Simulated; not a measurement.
Geometry relaxation of Zn₄PdCl₈ (part 1 of 4)

Zn₄PdCl₈ (slab, 13 atoms in the cell), computed with DFT PBEsol, scalar-relativistic, plane waves, PAW, no spin polarisation.

The structure derives from an entry of the Crystallography Open Database. The input holds or restrains some coordinates. Forces given for the steps count only the free coordinates. It belongs to a series of runs on one base structure; here: end point B relaxed.

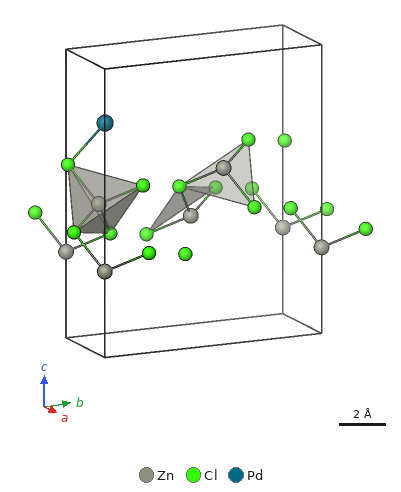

The structure as given in the input (polyhedral view of the cell of the calculation, with the vacuum cut short, seen slightly off an axis; polyhedra are completed across the faces of the cell). An atom can appear more than once, as a periodic image.

The input:
```yaml
crystal:
  lattice:
    - [5.23259, 0.0, 0.0]
    - [-2.616295, 10.986078, 0.0]
    - [0.0, 0.0, 15.764417]
  atoms:
    - { symbol: Zn, position: [0.0, 0.0, 0.063434] }
    - { symbol: Zn, position: [0.26417842, 0.52835684, 0.1440276] }
    - { symbol: Cl, position: [0.70522303, 0.91044604, 0.164176] }
    - { symbol: Cl, position: [0.94104463, 0.3820892, 0.0835824] }
    - { symbol: Cl, position: [0.08731223, 0.67462448, 0.2044728] }
    - { symbol: Cl, position: [0.32313383, 0.14626764, 0.1238792] }
    - { symbol: Zn, position: [0.52835688, 0.05671372, 0.22462121] }
    - { symbol: Zn, position: [0.7925353, 0.58507056, 0.30521481] }
    - { symbol: Cl, position: [0.23357987, 0.96715975, 0.32536321] }
    - { symbol: Cl, position: [0.46940147, 0.43880292, 0.24476961] }
    - { symbol: Cl, position: [0.61566911, 0.73133819, 0.36566001] }
    - { symbol: Cl, position: [0.8514907, 0.20298136, 0.28506641] }
    - { symbol: Pd, position: [0.31218709, 0.12437417, 0.43734043] }
basis:
  ecutwfc: 420.0
kpoints:
  mp_grid: { grid: [2, 1, 1] }
hamiltonian:
  xc: pbesol
scf:
  occupations: { method: fermi_dirac, width: 0.02 }
  lower_state_search: "off"
relax:
  f_tol: 0.03
  max_steps: 60
  adjacent_minimum: "off"
  constraints: [{ sites: [0, 3] }]
output:
  write_density: true
  write_potential: true
  elf: true
  volumetric_format: npy
```

Hardware: 1 thread of Intel Xeon @ 2.50GHz (Skylake/Cascade Lake), 16 GiB of memory available, shared host.

Run as:
```bash
dft run input.yaml --threads 1 --pin off --max-ram 3072MiB --backend cpu --events-out ev --progress --plain --runs-dir out
```

Log:
```
Engine: dft, x86_64-unknown-linux-gnu
Pseudopotentials: kind: paw
Pseudopotential: Zn, paw, valence charge 12, recommended cutoff 420 eV (normal), Zn.paw
Pseudopotential: Cl, paw, valence charge 7, recommended cutoff 420 eV (normal), Cl.paw
Pseudopotential: Pd, paw, valence charge 18, recommended cutoff 420 eV (normal), Pd.paw
Functional definition: PBEsol
  exchange = pbesol_x
  correlation = pbesol_c
Crystal: 13 atoms, lattice volume = 906.228 Å³
Basis set: ecut = 420 eV, 17725 PW (Γ), exchange–correlation on 72×160×216 points (8 copies of the dense FFT grid, shifted against one another)
Bands: 74, of which v1, the nominal top of the filled ones, is band 61 counted from 1 (60 counted from 0)
Symmetry: 1 space group operations
Space group: P1 (ITA 1), of the structure as read, at distance tolerance 9.7e-5 Å
k-points: 2
Non-local potential: Zn, projectors of the file, l = 0: 2, l = 1: 2, l = 2: 3, l = 3: 1
Non-local potential: Cl, projectors of the file, l = 0: 2, l = 1: 2, l = 2: 2
Non-local potential: Pd, projectors of the file, l = 0: 2, l = 1: 2, l = 2: 2, l = 3: 1
PAW form: soft (Blöchl's): semilocal exchange-correlation on the pseudo side does not see the compensation charge
PAW frozen core: Zn, regenerated for the run's functional, and the local potential with it (the file was generated under x = pbe(κ = 0.804, μ = 0.2195149727645171), c = pbe(β = 0.06672455060314922))
PAW frozen core: Cl, regenerated for the run's functional, and the local potential with it (the file was generated under x = pbe(κ = 0.804, μ = 0.2195149727645171), c = pbe(β = 0.06672455060314922))
PAW frozen core: Pd, regenerated for the run's functional, and the local potential with it (the file was generated under x = pbe(κ = 0.804, μ = 0.2195149727645171), c = pbe(β = 0.06672455060314922))
PAW one-centre angular grid: Zn, 590 points (default); XC on 64 Gauss nodes
PAW one-centre angular grid: Cl, 110 points (default); XC on 64 Gauss nodes
PAW one-centre angular grid: Pd, 590 points (default); XC on 64 Gauss nodes
Initial density: superposition of atomic densities (neutral atoms: chi_scale 0, normalization atom), corrected by the library's trained network
Initial wavefunctions: pseudopotential atomic-orbital guess
Functional: x = pbesol(κ = 0.804, μ = 0.12345679012345678), c = pbesol(β = 0.046)
SCF iter   1: F=—  HF=-28521.372246 eV  |F-HF|=—  |Δ(HF+E_count)|=         —  Δρ=9.26e-3  dr2=3.23e0  ethr=1.77e-3  ⟨swp⟩=7.5  Hψ=630  notcnv=0  defer=3
preconditioner: auto → LDOS  [insulator: Δε(μ)=0.134 eV  Ē_g=9.559 eV  σ=0.020 eV  W_gap=0.93  n_scr=118 (ndim 8)  ℏωp=13.2 eV  f_vac=0.578  D(μ)=3.40/eV (n_scr^D=10)  ε∞_Penn≈2.9  β→1.0]
SCF iter   2: F=—  HF=-28521.505481 eV  |F-HF|=—  |Δ(HF+E_count)|=   1.33e-1  Δρ=2.74e-2  dr2=1.46e1  ethr=1.77e-3  ⟨swp⟩=2.0  Hψ=181  notcnv=0  defer=16  recentre
SCF iter   3: F=—  HF=-28521.307771 eV  |F-HF|=—  |Δ(HF+E_count)|=   1.98e-1  Δρ=7.31e-3  dr2=1.83e0  ethr=1.77e-3  ⟨swp⟩=2.0  Hψ=139  notcnv=0  defer=16
SCF iter   4: F=—  HF=-28521.283208 eV  |F-HF|=—  |Δ(HF+E_count)|=   2.46e-2  Δρ=3.62e-3  dr2=3.04e-1  ethr=1.50e-3  ⟨swp⟩=1.0  Hψ=172  notcnv=0  defer=16
SCF iter   5: F=—  HF=-28521.282165 eV  |F-HF|=—  |Δ(HF+E_count)|=   1.04e-3  Δρ=2.13e-3  dr2=6.20e-2  ethr=2.49e-4  ⟨swp⟩=2.0  Hψ=134  notcnv=0  defer=16
SCF iter   6: F=—  HF=-28521.282233 eV  |F-HF|=—  |Δ(HF+E_count)|=   6.87e-5  Δρ=2.02e-3  dr2=3.77e-2  ethr=5.08e-5  ⟨swp⟩=2.0  Hψ=134  notcnv=0  defer=16
SCF iter   7: F=—  HF=-28521.281406 eV  |F-HF|=—  |Δ(HF+E_count)|=   8.28e-4  Δρ=2.93e-4  dr2=1.68e-3  ethr=3.09e-5  ⟨swp⟩=2.0  Hψ=134  notcnv=0  defer=16
SCF iter   8: F=—  HF=-28521.281385 eV  |F-HF|=—  |Δ(HF+E_count)|=   2.09e-5  Δρ=4.09e-4  dr2=1.60e-3  ethr=1.37e-6  ⟨swp⟩=1.0  Hψ=132  notcnv=0  defer=16
SCF iter   9: F=—  HF=-28521.281352 eV  |F-HF|=—  |Δ(HF+E_count)|=   3.25e-5  Δρ=2.21e-4  dr2=4.69e-4  ethr=1.31e-6  ⟨swp⟩=1.0  Hψ=132  notcnv=0  defer=16
SCF iter  10: F=—  HF=-28521.281329 eV  |F-HF|=—  |Δ(HF+E_count)|=   2.29e-5  Δρ=1.88e-4  dr2=5.21e-4  ethr=3.85e-7  ⟨swp⟩=1.0  Hψ=132  notcnv=0  defer=16
SCF iter  11: F=—  HF=-28521.281284 eV  |F-HF|=—  |Δ(HF+E_count)|=   4.53e-5  Δρ=1.24e-4  dr2=2.96e-4  ethr=3.85e-7  ⟨swp⟩=1.5  Hψ=133  notcnv=0  defer=16
SCF iter  12: F=—  HF=-28521.281260 eV  |F-HF|=—  |Δ(HF+E_count)|=   2.37e-5  Δρ=5.84e-5  dr2=1.04e-4  ethr=2.43e-7  ⟨swp⟩=1.0  Hψ=132  notcnv=0  defer=16
SCF iter  13: F=—  HF=-28521.281266 eV  |F-HF|=—  |Δ(HF+E_count)|=   5.64e-6  Δρ=4.56e-5  dr2=6.92e-5  ethr=8.52e-8  ⟨swp⟩=2.0  Hψ=143  notcnv=0  defer=16
SCF iter  14: F=—  HF=-28521.281274 eV  |F-HF|=—  |Δ(HF+E_count)|=   8.35e-6  Δρ=4.95e-5  dr2=2.55e-5  ethr=5.67e-8  ⟨swp⟩=1.5  Hψ=133  notcnv=0  defer=16
SCF iter  15: F=—  HF=-28521.281274 eV  |F-HF|=—  |Δ(HF+E_count)|=   6.51e-7  Δρ=7.30e-5  dr2=2.42e-5  ethr=1.84e-8  ⟨swp⟩=9.0  Hψ=1225  notcnv=0
SCF iter  16: F=-28521.281269 eV  HF=-28521.281272 eV  |F-HF|=2.96e-6  |Δ(HF+E_count)|=   2.15e-6  Δρ=2.03e-5  dr2=6.09e-6  ethr=1.84e-8  ⟨swp⟩=7.5  Hψ=949  notcnv=0
SCF 1 converged in 16 iterations: F = -28521.281269 eV  dr2 = 6.09e-6
  greatest PAW one-centre occupation: 0.999 electrons in one spin orbital (limit 2), on the Pd atom at site 12 (counted from 0), in its partial waves of l = 0
relax step   1: F+E_penalty+E_count = -28521.28126865 eV  Δ(F+E_penalty+E_count) = +0.000e0 eV  max|allowed force component| = 1.450e0 eV/Å  Δτ_max = 0.0000 Å  (16 SCF iters, dr2 threshold 2.25e-5 eV, accepted)
Initial density: handed on by an earlier stage of this run
Initial wavefunctions: those handed on with the density
SCF iter   1: F=—  HF=-28522.258403 eV  |F-HF|=—  |Δ(HF+E_count)|=         —  Δρ=1.87e-2  dr2=7.09e0  ethr=3.10e-3  ⟨swp⟩=5.0  Hψ=434  notcnv=0
preconditioner: auto → LDOS  [metal: Δε(μ)=0.003 eV  Ē_g=9.752 eV  σ=0.020 eV  W_gap=0.04  n_scr=118 (ndim 8)  ℏωp=13.2 eV  f_vac=0.585  D(μ)=25.58/eV (n_scr^D=164)  β→1.0]
SCF iter   2: F=—  HF=-28522.170862 eV  |F-HF|=—  |Δ(HF+E_count)|=   8.75e-2  Δρ=2.63e-2  dr2=4.96e0  ethr=3.10e-3  ⟨swp⟩=2.0  Hψ=181  notcnv=0  defer=15
SCF iter   3: F=—  HF=-28522.092626 eV  |F-HF|=—  |Δ(HF+E_count)|=   7.82e-2  Δρ=7.08e-3  dr2=1.19e0  ethr=3.10e-3  ⟨swp⟩=2.0  Hψ=140  notcnv=0  defer=15
SCF iter   4: F=—  HF=-28522.196350 eV  |F-HF|=—  |Δ(HF+E_count)|=   1.04e-1  Δρ=1.77e-2  dr2=3.01e0  ethr=9.76e-4  ⟨swp⟩=2.0  Hψ=155  notcnv=0  defer=15  recentre
SCF iter   5: F=—  HF=-28522.098769 eV  |F-HF|=—  |Δ(HF+E_count)|=   9.76e-2  Δρ=6.42e-3  dr2=2.35e-1  ethr=9.76e-4  ⟨swp⟩=2.0  Hψ=155  notcnv=0  defer=15
SCF iter   6: F=—  HF=-28522.110129 eV  |F-HF|=—  |Δ(HF+E_count)|=   1.14e-2  Δρ=2.62e-3  dr2=1.42e-1  ethr=1.93e-4  ⟨swp⟩=2.0  Hψ=142  notcnv=0  defer=15
SCF iter   7: F=—  HF=-28522.117312 eV  |F-HF|=—  |Δ(HF+E_count)|=   7.18e-3  Δρ=1.48e-3  dr2=4.97e-2  ethr=1.17e-4  ⟨swp⟩=2.0  Hψ=139  notcnv=0  defer=15
SCF iter   8: F=—  HF=-28522.126659 eV  |F-HF|=—  |Δ(HF+E_count)|=   9.35e-3  Δρ=1.11e-3  dr2=1.03e-2  ethr=4.07e-5  ⟨swp⟩=2.0  Hψ=142  notcnv=0  defer=15
SCF iter   9: F=—  HF=-28522.129366 eV  |F-HF|=—  |Δ(HF+E_count)|=   2.71e-3  Δρ=1.43e-3  dr2=4.32e-2  ethr=8.46e-6  ⟨swp⟩=2.0  Hψ=157  notcnv=0  defer=15  recentre
[...]
relax step   2: F+E_penalty+E_count = -28522.12829421 eV  Δ(F+E_penalty+E_count) = -8.470e-1 eV  max|allowed force component| = 9.698e-1 eV/Å  Δτ_max = 0.1943 Å  (15 SCF iters, dr2 threshold 1.00e-4 eV, accepted)
preconditioner: auto → LDOS  [insulator: Δε(μ)=0.102 eV  Ē_g=9.942 eV  σ=0.020 eV  W_gap=0.85  n_scr=118 (ndim 8)  ℏωp=13.2 eV  f_vac=0.589  D(μ)=8.18/eV (n_scr^D=26)  ε∞_Penn≈2.8  β→1.0]
relax step   3: F+E_penalty+E_count = -28522.67183699 eV  Δ(F+E_penalty+E_count) = -5.435e-1 eV  max|allowed force component| = 5.295e-1 eV/Å  Δτ_max = 0.1906 Å  (9 SCF iters, dr2 threshold 5.88e-5 eV, accepted)
preconditioner: auto → LDOS  [insulator: Δε(μ)=0.095 eV  Ē_g=9.991 eV  σ=0.020 eV  W_gap=0.83  n_scr=118 (ndim 8)  ℏωp=13.2 eV  f_vac=0.591  D(μ)=8.45/eV (n_scr^D=34)  ε∞_Penn≈2.7  β→1.0]
relax step   4: F+E_penalty+E_count = -28523.02973800 eV  Δ(F+E_penalty+E_count) = -3.579e-1 eV  max|allowed force component| = 4.457e-1 eV/Å  Δτ_max = 0.1950 Å  (10 SCF iters, dr2 threshold 8.36e-5 eV, accepted)
preconditioner: auto → LDOS  [insulator: Δε(μ)=0.092 eV  Ē_g=10.055 eV  σ=0.020 eV  W_gap=0.82  n_scr=118 (ndim 8)  ℏωp=13.2 eV  f_vac=0.592  D(μ)=8.74/eV (n_scr^D=34)  ε∞_Penn≈2.7  β→1.0]
relax step   5: F+E_penalty+E_count = -28523.23873670 eV  Δ(F+E_penalty+E_count) = -2.090e-1 eV  max|allowed force component| = 5.598e-1 eV/Å  Δτ_max = 0.1957 Å  (12 SCF iters, dr2 threshold 5.92e-5 eV, accepted)
preconditioner: auto → LDOS  [insulator: Δε(μ)=0.107 eV  Ē_g=10.088 eV  σ=0.020 eV  W_gap=0.87  n_scr=118 (ndim 8)  ℏωp=13.2 eV  f_vac=0.594  D(μ)=6.37/eV (n_scr^D=14)  ε∞_Penn≈2.7  β→1.0]
preconditioner: auto → Resta (q_TF=auto, 1.953 Å⁻¹)  ε∞=2.7  [insulator: Δε(μ)=0.222 eV  Ē_g=10.108 eV  σ=0.020 eV  W_gap=0.99  n_scr=118 (ndim 8)  ℏωp=13.2 eV  f_vac=0.593  D(μ)=0.49/eV (n_scr^D=0)  ε∞_Penn≈2.7  vacuum switching on, ρ_ref=7.4e-3 e/Å³  β→0.5]
relax step   6: F+E_penalty+E_count = -28523.41981394 eV  Δ(F+E_penalty+E_count) = -1.811e-1 eV  max|allowed force component| = 6.485e-1 eV/Å  Δτ_max = 0.1965 Å  (10 SCF iters, dr2 threshold 1.00e-4 eV, accepted)
preconditioner: auto → LDOS  [insulator: Δε(μ)=0.178 eV  Ē_g=10.116 eV  σ=0.020 eV  W_gap=0.98  n_scr=118 (ndim 8)  ℏωp=13.2 eV  f_vac=0.596  D(μ)=1.28/eV (n_scr^D=2)  ε∞_Penn≈2.7  β→1.0]
preconditioner: auto → Resta (q_TF=auto, 1.953 Å⁻¹)  ε∞=2.7  [insulator: Δε(μ)=0.446 eV  Ē_g=10.145 eV  σ=0.020 eV  W_gap=1.00  n_scr=118 (ndim 8)  ℏωp=13.2 eV  f_vac=0.595  D(μ)=0.00/eV (n_scr^D=0)  ε∞_Penn≈2.7  vacuum switching on, ρ_ref=7.5e-3 e/Å³  β→0.5]
relax step   7: F+E_penalty+E_count = -28523.60336891 eV  Δ(F+E_penalty+E_count) = -1.836e-1 eV  max|allowed force component| = 6.746e-1 eV/Å  Δτ_max = 0.1952 Å  (14 SCF iters, dr2 threshold 1.00e-4 eV, accepted)
preconditioner: auto → Resta (q_TF=auto, 1.953 Å⁻¹)  ε∞=2.7  [insulator: Δε(μ)=0.212 eV  Ē_g=10.143 eV  σ=0.020 eV  W_gap=0.99  n_scr=118 (ndim 8)  ℏωp=13.2 eV  f_vac=0.597  D(μ)=0.50/eV (n_scr^D=0)  ε∞_Penn≈2.7  vacuum switching on, ρ_ref=7.5e-3 e/Å³]
relax step   8: F+E_penalty+E_count = -28523.80482091 eV  Δ(F+E_penalty+E_count) = -2.015e-1 eV  max|allowed force component| = 6.643e-1 eV/Å  Δτ_max = 0.1950 Å  (10 SCF iters, dr2 threshold 1.00e-4 eV, accepted)
preconditioner: auto → Resta (q_TF=auto, 1.953 Å⁻¹)  ε∞=2.7  [insulator: Δε(μ)=0.228 eV  Ē_g=10.170 eV  σ=0.020 eV  W_gap=0.99  n_scr=118 (ndim 8)  ℏωp=13.2 eV  f_vac=0.598  D(μ)=0.33/eV (n_scr^D=0)  ε∞_Penn≈2.7  vacuum switching on, ρ_ref=7.5e-3 e/Å³]
relax step   9: F+E_penalty+E_count = -28524.00013838 eV  Δ(F+E_penalty+E_count) = -1.953e-1 eV  max|allowed force component| = 4.994e-1 eV/Å  Δτ_max = 0.1950 Å  (12 SCF iters, dr2 threshold 1.00e-4 eV, accepted)
preconditioner: auto → Resta (q_TF=auto, 1.953 Å⁻¹)  ε∞=2.7  [insulator: Δε(μ)=0.237 eV  Ē_g=10.193 eV  σ=0.020 eV  W_gap=0.99  n_scr=118 (ndim 8)  ℏωp=13.2 eV  f_vac=0.599  D(μ)=0.27/eV (n_scr^D=0)  ε∞_Penn≈2.7  vacuum switching on, ρ_ref=7.5e-3 e/Å³]
relax step  10: F+E_penalty+E_count = -28524.13054794 eV  Δ(F+E_penalty+E_count) = -1.304e-1 eV  max|allowed force component| = 2.528e-1 eV/Å  Δτ_max = 0.1950 Å  (12 SCF iters, dr2 threshold 1.00e-4 eV, accepted)
preconditioner: auto → LDOS  [insulator: Δε(μ)=0.173 eV  Ē_g=10.214 eV  σ=0.020 eV  W_gap=0.97  n_scr=118 (ndim 8)  ℏωp=13.2 eV  f_vac=0.600  D(μ)=1.28/eV (n_scr^D=2)  ε∞_Penn≈2.7  β→1.0]
preconditioner: auto → Resta (q_TF=auto, 1.953 Å⁻¹)  ε∞=2.7  [insulator: Δε(μ)=0.359 eV  Ē_g=10.229 eV  σ=0.020 eV  W_gap=1.00  n_scr=118 (ndim 8)  ℏωp=13.2 eV  f_vac=0.599  D(μ)=0.01/eV (n_scr^D=0)  ε∞_Penn≈2.7  vacuum switching on, ρ_ref=7.6e-3 e/Å³  β→0.5]
relax step  11: F+E_penalty+E_count = -28524.24334002 eV  Δ(F+E_penalty+E_count) = -1.128e-1 eV  max|allowed force component| = 2.376e-1 eV/Å  Δτ_max = 0.2000 Å  (10 SCF iters, dr2 threshold 1.64e-5 eV, accepted)
preconditioner: auto → Resta (q_TF=auto, 1.953 Å⁻¹)  ε∞=2.7  [insulator: Δε(μ)=0.256 eV  Ē_g=10.245 eV  σ=0.020 eV  W_gap=1.00  n_scr=118 (ndim 8)  ℏωp=13.2 eV  f_vac=0.601  D(μ)=0.18/eV (n_scr^D=0)  ε∞_Penn≈2.7  vacuum switching on, ρ_ref=7.6e-3 e/Å³]
relax step  12: F+E_penalty+E_count = -28524.38555794 eV  Δ(F+E_penalty+E_count) = -1.422e-1 eV  max|allowed force component| = 2.925e-1 eV/Å  Δτ_max = 0.1973 Å  (13 SCF iters, dr2 threshold 1.45e-5 eV, accepted)
preconditioner: auto → Resta (q_TF=auto, 1.953 Å⁻¹)  ε∞=2.6  [insulator: Δε(μ)=0.292 eV  Ē_g=10.297 eV  σ=0.020 eV  W_gap=1.00  n_scr=118 (ndim 8)  ℏωp=13.2 eV  f_vac=0.603  D(μ)=0.08/eV (n_scr^D=0)  ε∞_Penn≈2.6  vacuum switching on, ρ_ref=7.7e-3 e/Å³]
relax step  13: F+E_penalty+E_count = -28524.56378009 eV  Δ(F+E_penalty+E_count) = -1.782e-1 eV  max|allowed force component| = 3.215e-1 eV/Å  Δτ_max = 0.1950 Å  (10 SCF iters, dr2 threshold 7.56e-5 eV, accepted)
preconditioner: auto → Resta (q_TF=auto, 1.953 Å⁻¹)  ε∞=2.6  [insulator: Δε(μ)=0.337 eV  Ē_g=10.382 eV  σ=0.020 eV  W_gap=1.00  n_scr=118 (ndim 8)  ℏωp=13.2 eV  f_vac=0.606  D(μ)=0.02/eV (n_scr^D=0)  ε∞_Penn≈2.6  vacuum switching on, ρ_ref=7.8e-3 e/Å³]
preconditioner: auto → LDOS  [insulator: Δε(μ)=0.098 eV  Ē_g=10.388 eV  σ=0.020 eV  W_gap=0.84  n_scr=118 (ndim 8)  ℏωp=13.2 eV  f_vac=0.606  D(μ)=7.38/eV (n_scr^D=22)  ε∞_Penn≈2.6  β→1.0]
relax step  14: F+E_penalty+E_count = -28524.67552550 eV  Δ(F+E_penalty+E_count) = -1.117e-1 eV  max|allowed force component| = 6.887e-1 eV/Å  Δτ_max = 0.1948 Å  (9 SCF iters, dr2 threshold 1.00e-4 eV, accepted)
preconditioner: auto → Resta (q_TF=auto, 1.953 Å⁻¹)  ε∞=2.6  [insulator: Δε(μ)=0.336 eV  Ē_g=10.405 eV  σ=0.020 eV  W_gap=1.00  n_scr=118 (ndim 8)  ℏωp=13.2 eV  f_vac=0.608  D(μ)=0.02/eV (n_scr^D=0)  ε∞_Penn≈2.6  vacuum switching on, ρ_ref=7.9e-3 e/Å³]
preconditioner: auto → LDOS  [metal: Δε(μ)=0.032 eV  Ē_g=10.404 eV  σ=0.020 eV  W_gap=0.38  n_scr=118 (ndim 8)  ℏωp=13.2 eV  f_vac=0.608  D(μ)=21.45/eV (n_scr^D=140)  β→1.0]
```

Timing: the PBEsol relaxation behind this (13 atoms in its input) took 7.8 min on one thread of Intel Xeon Platinum 8259CL (Skylake/Cascade Lake). The machine was shared, so the time is rough. The program was a development build.
